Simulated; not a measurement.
**Angle-resolved view of bilayer T-CdI2**

Aim: the bands that angle-resolved photoemission would see on bilayer T-CdI2, and the vacuum level. Spin–orbit coupling is left out of the bands unless a step names it.

Calculated with an electronic-structure code; DFT, PBEsol, plane-wave PAW, default files, scalar-relativistic.

## 1. Set-up

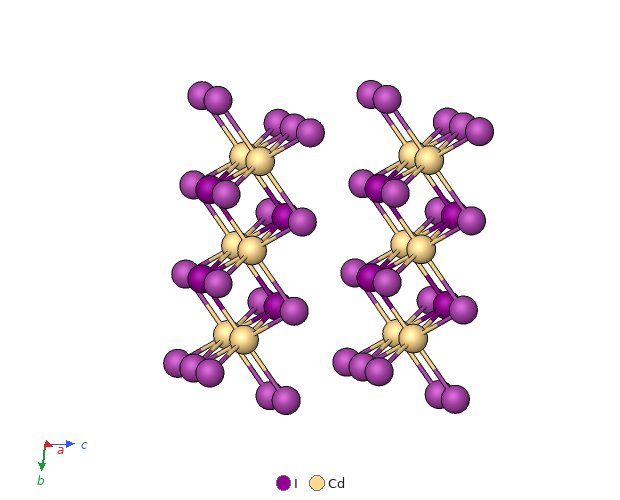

The cell as given, from the side, with the c axis across the page (iodine purple, cadmium orange). 1×2×1 cells are drawn. Some periodic images of atoms are drawn too.

The cell holds 6 atoms: 4 I and 2 Cd. Its edges and angles: a = 4.244 Å, b = 4.244 Å, c = 25.278 Å, α = 90.0°, β = 90.0°, γ = 120.0°. It derives from CdI2. How the cell was made: sheets cut from a layered crystal; 2 sheets; fields of 0 to 0.4 V/Å follow. Regions: L1, 1 atom (1 I); L2, 1 atom (1 Cd); L3, 1 atom (1 I); rest, 3 atoms (2 I and 1 Cd). Vacuum lies along c.

## 2. Relaxation

The cut or typed positions aren't at rest, and spectra shift with geometry, so the relaxation comes first. A dispersion term is on, which sets the spacing of the sheets.

Contents of input.yaml:

```yaml
crystal:
  lattice:
    - [4.244, 0.0, 0.0]
    - [-2.122, 3.675411814, 0.0]
    - [0.0, 0.0, 25.2775256]
  atoms:
    - { symbol: I, position: [0.333333333, 0.666666667, 0.703293743] }
    - { symbol: Cd, position: [0.0, 0.0, 0.635673881] }
    - { symbol: I, position: [0.666666667, 0.333333333, 0.568054019] }
    - { symbol: I, position: [0.333333333, 0.666666667, 0.431945981] }
    - { symbol: Cd, position: [0.0, 0.0, 0.364326119] }
    - { symbol: I, position: [0.666666667, 0.333333333, 0.296706257] }
kpoints:
  mp_grid: { grid: [6, 6, 1] }
scf:
  occupations: { method: fermi_dirac, width: 0.02 }
  n_extra_bands: 8
hamiltonian:
  xc: pbesol
  pseudopotentials: { kind: paw }
  dispersion: d3bj
output:
  forces: true
  write_potential: true
  volumetric_format: []
relax:
  f_tol: 0.03
  max_steps: 45
```

The run is started by

```sh
$ dft run input.yaml --threads 4 --pin off --max-ram 11264MiB --backend cpu --events-out ev --progress --plain --runs-dir out
```

Numbers of over 12 decimals in the logs are rounded to 6 here.

The log of the run:

```text
scf.n_extra_bands = 8 over 54 filled bands (N_el = 108.0): the run solves 62 bands
Engine: dft, aarch64-unknown-linux-gnu
Pseudopotentials: kind: paw
Pseudopotential: I, paw, valence charge 17, recommended cutoff 420 eV (normal), I.paw
Pseudopotential: Cd, paw, valence charge 20, recommended cutoff 420 eV (normal), Cd.paw
Functional definition: PBEsol
  exchange = pbesol_x
  correlation = pbesol_c
Crystal: 6 atoms, lattice volume = 394.290 Å³
Basis set: ecut = 420 eV, 7675 PW (Γ), exchange–correlation on 60×60×360 points (8 copies of the dense FFT grid, shifted against one another)
Bands: 62, of which v1, the nominal top of the filled ones, is band 54 counted from 1 (53 counted from 0)
Symmetry: 12 space group operations
Space group: P-3m1 (ITA 164), of the structure as read, at distance tolerance 7.3e-5 Å
k-points: 7 of 36
Non-local potential: I, projectors of the file, l = 0: 2, l = 1: 2, l = 2: 2, l = 3: 2
Non-local potential: Cd, projectors of the file, l = 0: 3, l = 1: 2, l = 2: 2, l = 3: 1
PAW form: soft (Blöchl's): semilocal exchange-correlation on the pseudo side does not see the compensation charge
PAW frozen core: I, regenerated for the run's functional, and the local potential with it (the file was generated under x = pbe(κ = 0.804, μ = 0.219515), c = pbe(β = 0.066725))
PAW frozen core: Cd, regenerated for the run's functional, and the local potential with it (the file was generated under x = pbe(κ = 0.804, μ = 0.219515), c = pbe(β = 0.066725))
PAW one-centre angular grid: I, 590 points (default); XC on 64 Gauss nodes
PAW one-centre angular grid: Cd, 590 points (default); XC on 64 Gauss nodes
Initial density: superposition of atomic densities (neutral atoms: chi_scale 0, normalization atom), corrected by the library's trained network
Initial wavefunctions: pseudopotential atomic-orbital guess
Functional: x = pbesol(κ = 0.804, μ = 0.123457), c = pbesol(β = 0.046)
SCF iter   1: F=—  HF=-46102.156497 eV  |F-HF|=—  |Δ(HF+E_count)|=         —  Δρ=2.38e-3  dr2=2.37e-2  ethr=1.77e-3  ⟨swp⟩=16.1  Hψ=2291  notcnv=0  defer=1
preconditioner: auto → Resta (q_TF=auto, 2.199 Å⁻¹)  ε∞=2.6  [insulator: Δε(μ)=2.338 eV  Ē_g=10.624 eV  σ=0.020 eV  W_gap=1.00  n_scr=82 (ndim 8)  ℏωp=13.5 eV  f_vac=0.483  D(μ)=0.00/eV (n_scr^D=0)  ε∞_Penn≈2.6  vacuum switching on, ρ_ref=8.2e-3 e/Å³]
SCF iter   2: F=—  HF=-46102.150637 eV  |F-HF|=—  |Δ(HF+E_count)|=   5.86e-3  Δρ=9.45e-4  dr2=5.14e-3  ethr=2.20e-5  ⟨swp⟩=3.4  Hψ=824  notcnv=0  defer=24
SCF iter   3: F=—  HF=-46102.150146 eV  |F-HF|=—  |Δ(HF+E_count)|=   4.91e-4  Δρ=3.27e-4  dr2=7.59e-4  ethr=4.76e-6  ⟨swp⟩=2.7  Hψ=623  notcnv=0  defer=24
SCF iter   4: F=—  HF=-46102.150141 eV  |F-HF|=—  |Δ(HF+E_count)|=   4.76e-6  Δρ=1.42e-4  dr2=8.32e-5  ethr=7.03e-7  ⟨swp⟩=2.0  Hψ=564  notcnv=0  defer=24
SCF iter   5: F=—  HF=-46102.150198 eV  |F-HF|=—  |Δ(HF+E_count)|=   5.65e-5  Δρ=4.95e-5  dr2=3.90e-5  ethr=7.70e-8  ⟨swp⟩=2.3  Hψ=609  notcnv=0  defer=24
SCF iter   6: F=-46102.150200 eV  HF=-46102.150199 eV  |F-HF|=1.09e-6  |Δ(HF+E_count)|=   1.33e-6  Δρ=1.64e-5  dr2=1.95e-6  ethr=2.08e-8  ⟨swp⟩=11.4  Hψ=3733  notcnv=0
SCF 1 converged in 6 iterations: F = -46102.150200 eV  dr2 = 1.95e-6
  greatest PAW one-centre occupation: 1.000 electrons in one spin orbital (limit 2), on the Cd atom at site 4 (counted from 0), in its partial waves of l = 0
relax step   1: F+E_penalty+E_count = -46102.15020012 eV  Δ(F+E_penalty+E_count) = +0.000e0 eV  max|allowed force component| = 1.494e-1 eV/Å  Δτ_max = 0.0000 Å  (6 SCF iters, dr2 threshold 2.25e-5 eV, accepted)
Initial density: handed on by an earlier stage of this run
Initial wavefunctions: those handed on with the density
iter 1 solved again at ethr=4.18e-5 eV; its pass at ethr=3.10e-3 eV (dr2=4.51e-2 eV) is discarded
SCF iter   1: F=—  HF=-46102.185105 eV  |F-HF|=—  |Δ(HF+E_count)|=         —  Δρ=4.39e-3  dr2=4.48e-2  ethr=4.18e-5  ⟨swp⟩=2.6  Hψ=1934  notcnv=0  defer=25
preconditioner: auto → Resta (q_TF=auto, 2.199 Å⁻¹)  ε∞=2.6  [insulator: Δε(μ)=2.411 eV  Ē_g=10.712 eV  σ=0.020 eV  W_gap=1.00  n_scr=82 (ndim 8)  ℏωp=13.5 eV  f_vac=0.494  D(μ)=0.00/eV (n_scr^D=0)  ε∞_Penn≈2.6  vacuum switching on, ρ_ref=8.3e-3 e/Å³]
SCF iter   2: F=—  HF=-46102.181712 eV  |F-HF|=—  |Δ(HF+E_count)|=   3.39e-3  Δρ=2.36e-3  dr2=1.30e-2  ethr=4.14e-5  ⟨swp⟩=2.0  Hψ=440  notcnv=0  defer=25
SCF iter   3: F=—  HF=-46102.182065 eV  |F-HF|=—  |Δ(HF+E_count)|=   3.53e-4  Δρ=3.13e-4  dr2=1.15e-3  ethr=1.21e-5  ⟨swp⟩=2.4  Hψ=599  notcnv=0  defer=25
SCF iter   4: F=—  HF=-46102.181691 eV  |F-HF|=—  |Δ(HF+E_count)|=   3.75e-4  Δρ=1.13e-4  dr2=1.07e-4  ethr=1.06e-6  ⟨swp⟩=2.9  Hψ=698  notcnv=0  defer=25
SCF iter   5: F=—  HF=-46102.181688 eV  |F-HF|=—  |Δ(HF+E_count)|=   2.90e-6  Δρ=4.57e-5  dr2=9.03e-6  ethr=9.93e-8  ⟨swp⟩=2.0  Hψ=513  notcnv=0  defer=25
SCF iter   6: F=-46102.181689 eV  HF=-46102.181689 eV  |F-HF|=2.74e-7  |Δ(HF+E_count)|=   9.82e-7  Δρ=1.19e-5  dr2=5.82e-7  ethr=1.29e-9  ⟨swp⟩=11.1  Hψ=3521  notcnv=0
SCF 2 converged in 6 iterations: F = -46102.181689 eV  dr2 = 5.82e-7
  Residual-converged pass: ⟨swp⟩=1.0  Hψ=462  notcnv=0  max |occ|·‖R‖ = 7.0e-9 eV (tolerance 1.0e-8 eV)  dr2=5.82e-7  dr2_onsite=2.44e-8  max |Δocc| = 0.0e0
relax step   2: F+E_penalty+E_count = -46102.18168886 eV  Δ(F+E_penalty+E_count) = -3.149e-2 eV  max|allowed force component| = 3.794e-2 eV/Å  Δτ_max = 0.1931 Å  (6 SCF iters, dr2 threshold 1.39e-6 eV, accepted)
SCF iter   1: F=—  HF=-46102.180566 eV  |F-HF|=—  |Δ(HF+E_count)|=         —  Δρ=2.80e-3  dr2=1.80e-2  ethr=1.67e-4  ⟨swp⟩=8.3  Hψ=1321  notcnv=0  defer=25
preconditioner: auto → Resta (q_TF=auto, 2.199 Å⁻¹)  ε∞=2.6  [insulator: Δε(μ)=2.381 eV  Ē_g=10.699 eV  σ=0.020 eV  W_gap=1.00  n_scr=82 (ndim 8)  ℏωp=13.5 eV  f_vac=0.499  D(μ)=0.00/eV (n_scr^D=0)  ε∞_Penn≈2.6  vacuum switching on, ρ_ref=8.3e-3 e/Å³]
SCF iter   2: F=—  HF=-46102.179417 eV  |F-HF|=—  |Δ(HF+E_count)|=   1.15e-3  Δρ=1.55e-3  dr2=5.40e-3  ethr=1.67e-5  ⟨swp⟩=2.4  Hψ=540  notcnv=0  defer=25
SCF iter   3: F=—  HF=-46102.179636 eV  |F-HF|=—  |Δ(HF+E_count)|=   2.19e-4  Δρ=1.72e-4  dr2=7.70e-4  ethr=5.00e-6  ⟨swp⟩=2.0  Hψ=590  notcnv=0  defer=25
SCF iter   4: F=—  HF=-46102.179515 eV  |F-HF|=—  |Δ(HF+E_count)|=   1.21e-4  Δρ=9.26e-5  dr2=4.23e-5  ethr=7.13e-7  ⟨swp⟩=2.0  Hψ=467  notcnv=0  defer=25
SCF iter   5: F=—  HF=-46102.179281 eV  |F-HF|=—  |Δ(HF+E_count)|=   2.35e-4  Δρ=2.61e-5  dr2=5.50e-6  ethr=3.92e-8  ⟨swp⟩=2.0  Hψ=591  notcnv=0  defer=25
SCF iter   6: F=—  HF=-46102.179280 eV  |F-HF|=—  |Δ(HF+E_count)|=   3.85e-7  Δρ=9.67e-6  dr2=2.59e-7  ethr=5.10e-9  ⟨swp⟩=3.0  Hψ=773  notcnv=0  defer=25
SCF iter   7: F=-46102.179280 eV  HF=-46102.179280 eV  |F-HF|=7.80e-9  |Δ(HF+E_count)|=   1.35e-7  Δρ=3.07e-6  dr2=3.22e-8  ethr=9.26e-11  ⟨swp⟩=10.0  Hψ=2846  notcnv=0
SCF 3 converged in 7 iterations: F = -46102.179280 eV  dr2 = 3.22e-8
relax step   3: F+E_penalty+E_count = -46102.17928026 eV  Δ(F+E_penalty+E_count) = +2.409e-3 eV  max|allowed force component| = 1.105e-1 eV/Å  Δτ_max = 0.1086 Å  (7 SCF iters, rejected (line search))
SCF iter   1: F=—  HF=-46102.184618 eV  |F-HF|=—  |Δ(HF+E_count)|=         —  Δρ=1.71e-3  dr2=6.46e-3  ethr=6.20e-5  ⟨swp⟩=6.1  Hψ=1091  notcnv=0  defer=25
preconditioner: auto → Resta (q_TF=auto, 2.199 Å⁻¹)  ε∞=2.6  [insulator: Δε(μ)=2.406 eV  Ē_g=10.707 eV  σ=0.020 eV  W_gap=1.00  n_scr=82 (ndim 8)  ℏωp=13.5 eV  f_vac=0.496  D(μ)=0.00/eV (n_scr^D=0)  ε∞_Penn≈2.6  vacuum switching on, ρ_ref=8.3e-3 e/Å³]
SCF iter   2: F=—  HF=-46102.184171 eV  |F-HF|=—  |Δ(HF+E_count)|=   4.47e-4  Δρ=9.41e-4  dr2=1.93e-3  ethr=5.98e-6  ⟨swp⟩=1.6  Hψ=510  notcnv=0  defer=25
SCF iter   3: F=—  HF=-46102.184202 eV  |F-HF|=—  |Δ(HF+E_count)|=   3.11e-5  Δρ=7.30e-5  dr2=4.63e-5  ethr=1.79e-6  ⟨swp⟩=2.0  Hψ=563  notcnv=0  defer=25
SCF iter   4: F=—  HF=-46102.183999 eV  |F-HF|=—  |Δ(HF+E_count)|=   2.03e-4  Δρ=3.95e-5  dr2=2.47e-5  ethr=4.29e-8  ⟨swp⟩=2.1  Hψ=594  notcnv=0  defer=25
SCF iter   5: F=—  HF=-46102.183997 eV  |F-HF|=—  |Δ(HF+E_count)|=   2.50e-6  Δρ=9.20e-6  dr2=3.61e-7  ethr=2.29e-8  ⟨swp⟩=2.0  Hψ=460  notcnv=0  defer=25
SCF iter   6: F=-46102.183997 eV  HF=-46102.183997 eV  |F-HF|=1.49e-8  |Δ(HF+E_count)|=   1.25e-7  Δρ=3.17e-6  dr2=3.17e-8  ethr=9.26e-11  ⟨swp⟩=10.6  Hψ=2918  notcnv=0
SCF 4 converged in 6 iterations: F = -46102.183997 eV  dr2 = 3.17e-8
relax step   4: F+E_penalty+E_count = -46102.18399669 eV  Δ(F+E_penalty+E_count) = -2.308e-3 eV  max|allowed force component| = 1.721e-2 eV/Å  Δτ_max = 0.0433 Å  (6 SCF iters, accepted)
NSCF: frozen V_eff on 7 k-points
the band table was solved once a step of the walk had ended and its energy, with any forces and stress, was formed, with the checks that follow a solve (2408 applications of the Hamiltonian). They found nothing against the state; the energy, forces and stress were not computed again (output.eigenvalues in the input reference)
SCF converged after 6 iterations
Free energy (F): -46102.183997 eV
Harris-Foulkes:  -46102.183997 eV  (|F-HF|=1.49e-8)
Internal energy: -46102.183997 eV  (E = F + TS)
E sigma→0 (E₀):  -46102.183997 eV
Fermi energy:    1.658464 eV
--- Per-component energies (eV) ---
  E_band       = -3136.367276
  E_kinetic    = 1766.192056
  E_local      = -91931.414622  (includes V_loc(G=0)·N_el)
  E_nonlocal   = -280.516898
  E_hartree    = 45506.074650
  E_xc         = -857.823389
  E_vxc        = -953.392617  (∫ρ·V_xc dr)
  E_paw        = -26975.350209  (= ΣΔE_a)
  E_vpaw       = -2749.403522  (= ΣTr[D̂ρ^β])
  E_aug_tail   = 0.000125  (compensation charges beyond the density's cutoff)
  E_ewald      = 26669.914018
  E_disp       = -1.592215  (pairwise vdW)
  E_core_change = 2.332488  (= ΣΔE_core)
  E_smearing   = -0.000000  (= −TS)
  E_closure    = -0.000000  (closes the sum)
  Σ components = -46102.183997   (vs F -46102.183997, Δ=0.00e0)
--- Forces (eV/Å), atoms counted from 1 ---
  atom   1  I      0.00000000     0.00000000    -0.00351369
  atom   2  Cd    -0.00000000    -0.00000000    -0.01721105
  atom   3  I      0.00000000    -0.00000000     0.01642002
  atom   4  I      0.00000000     0.00000000    -0.01642002
  atom   5  Cd     0.00000000     0.00000000     0.01721105
  atom   6  I      0.00000000    -0.00000000     0.00351369
  max |Σ_I F_I| component: 8.67e-18 eV/Å
--- Band table (eV; the first three rows and the last of 7) ---
  k-point 0: bands = [... 50 lower, 0.3124, 0.3124, 0.4241, 0.4241, 3.1039, 3.7815, 4.7451, 4.7973, ... 4 higher]
  k-point 1: bands = [... 50 lower, -0.2419, 0.2749, 0.3113, 0.4479, 3.7286, 3.9330, 5.4268, 5.5743, ... 4 higher]
  k-point 2: bands = [... 50 lower, -0.2215, 0.1254, 0.1912, 0.3705, 3.1335, 3.4936, 5.5054, 5.5895, ... 4 higher]
  k-point 6: bands = [... 50 lower, -0.4830, -0.4830, 0.1357, 0.1357, 3.3006, 3.8761, 6.2874, 6.2874, ... 4 higher]
--- Relaxed structure (4 steps of the walk, 3 accepted, 0 SCFs on fresh bases) ---
  F+E_penalty+E_count = -46102.18399669 eV   max|allowed force component| = 1.721e-2 eV/Å
  atoms:
    - { symbol: I, position: [0.333333, 0.666667, 0.694307] }
    - { symbol: Cd, position: [-3.4574103364010886e-18, 0, 0.627831] }
    - { symbol: I, position: [0.666667, 0.333333, 0.561494] }
    - { symbol: I, position: [0.333333, 0.666667, 0.438506] }
    - { symbol: Cd, position: [3.457410336401088e-18, 0, 0.372169] }
    - { symbol: I, position: [0.666667, 0.333333, 0.305693] }
```

Run time: 9.1 s. Hardware: 4 threads of Arm Neoverse V1, shared host; peak memory 0.9 GiB.

The steps of the relaxation:

```
step  energy less that of the first step (eV)  largest force component (eV/Å)
   1                                   0.0000                          0.1494
   2                                  -0.0315                          0.0379
   3                                  -0.0291                          0.1105
   4                                  -0.0338                          0.0172
```

Relaxation step 3 was tried and not accepted.

The run keeps the 12 symmetry operations that it works with, so distortions that break them were not tested.

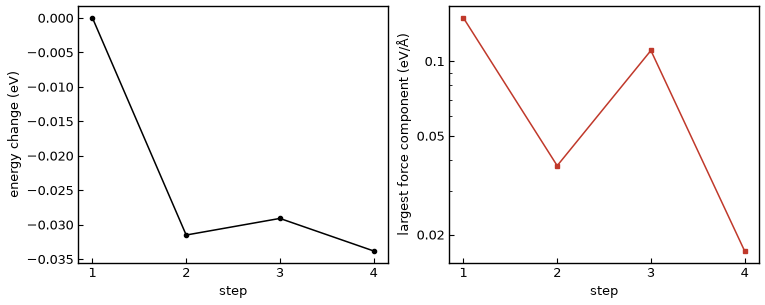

Energy and largest force along the relaxation.

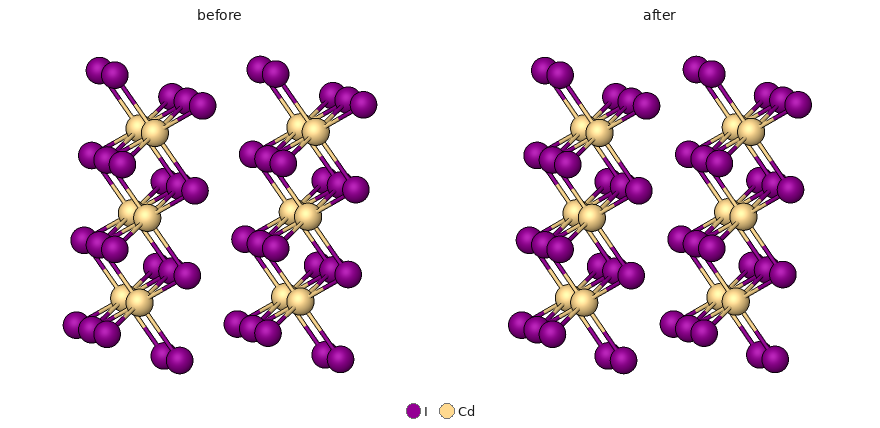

The structure before and after the relaxation, drawn at the same scale.

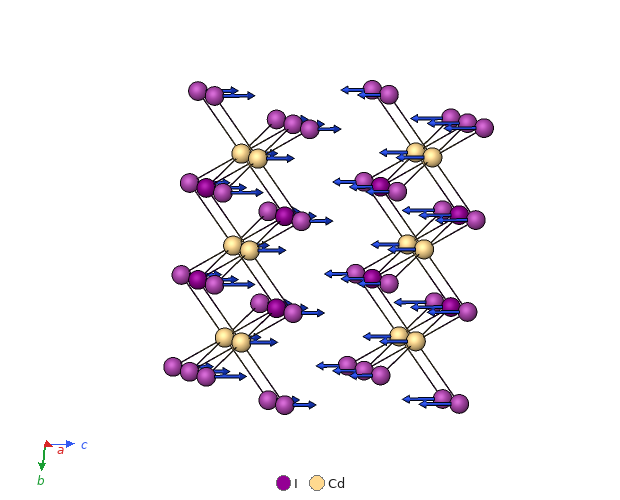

Displacements in the relaxation, exaggerated; the longest in the cell stands for 0.23 Å. 1×2×1 cells are drawn. Some periodic images of atoms are drawn too.

The atoms that moved most (Å):

```
atom     dx     dy      dz  length
  I6  0.000  0.000   0.227   0.227
  I1  0.000  0.000  -0.227   0.227
 Cd5  0.000  0.000   0.198   0.198
 Cd2  0.000  0.000  -0.198   0.198
  I3  0.000  0.000  -0.166   0.166
  I4  0.000  0.000   0.166   0.166
```

The relaxed structure:

```xyz
6
Lattice="4.2440 0.0000 0.0000 -2.1220 3.6754 0.0000 0.0000 0.0000 25.2775" Properties=species:S:1:pos:R:3
I     0.0000    2.4503   17.5504
Cd    0.0000    0.0000   15.8700
I     2.1220    1.2251   14.1932
I     0.0000    2.4503   11.0843
Cd    0.0000    0.0000    9.4075
I     2.1220    1.2251    7.7272
```

This step gave:

* free energy: -46102.1840 eV
* Fermi energy: 1.658 eV
* symmetry operations: 12
* gap on the k-mesh: 2.403 eV
* ionisation potential, upper face: 6.287 eV
* upper vacuum level less the lowest empty level (Kohn–Sham affinity): 3.885 eV
* ionisation potential, lower face: 6.287 eV

The relaxation ends 5.6 meV an atom lower, with a largest force component of 0.017 eV/Å.

[end of part 1 of 4]

[Logs are printed without paths, hosts, clocks, repeated set-up lines and the standing remarks that a program may print on its own settings, such as how far it seeks lower states.]

[Hosts, paths, dates, database ids (printed as entryN), source tags and the programs' standing remarks are cut or masked in the printed files.]

[Maps of the electrostatic potential energy from the program leave out the sawtooth potential of an applied field or a dipole correction, so their vacuum need not be flat; work functions include it.]
